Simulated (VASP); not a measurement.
# SrMoO₄: electron bands

SrMoO₄ (space group I4₁/a, No. 88); a = 5.390 Å and c = 11.912 Å. The plot shows bands calculated in VASP with the PBEsol functional (6 × 6 × 6 k-points). Dots are the computed points. Zero is the top of the valence band.

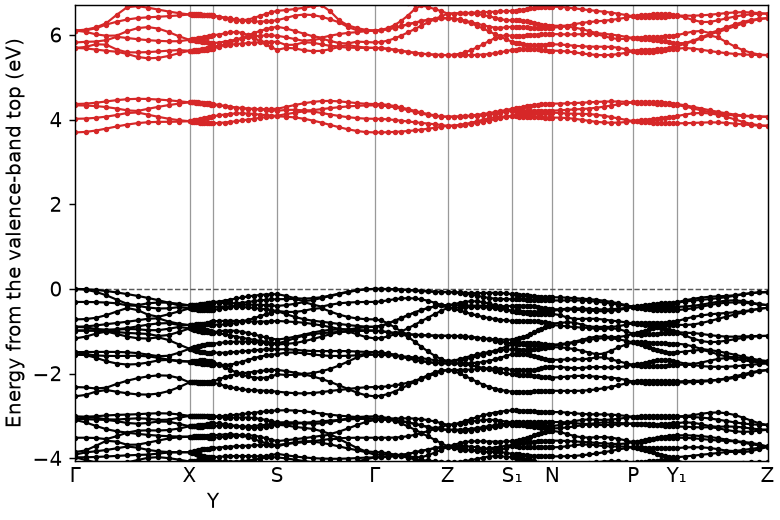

Both band edges lie at Γ on this path. The smallest gap on the path, 3.70 eV, is a vertical one to within 0.01 eV. The uppermost set of filled bands, 14 in number, spans 2.5 eV on these lines. Gaps from PBEsol tend to fall short of measured ones, often by a third or more. Spin–orbit coupling isn't included.

```
point  highest filled (eV)  lowest empty (eV)  difference (eV)
    Γ                 0.00               3.70             3.70
    X                −0.39               3.96             4.35
    Y                −0.31               3.91             4.23
    S                −0.12               4.08             4.20
    Z                −0.08               3.85             3.93
   S₁                −0.12               4.08             4.20
    N                −0.20               4.05             4.24
    P                −0.42               3.96             4.39
   Y₁                −0.31               3.91             4.23
```

The run (VASP, SCF and bands, PBEsol, SrMoO4, 12 atoms, k-mesh 6×6×6, cutoff 520 eV) took 3.3 min on 8 MPI ranks of Intel Xeon Platinum 8259CL at 2.50GHz (Skylake/Cascade Lake), shared host.
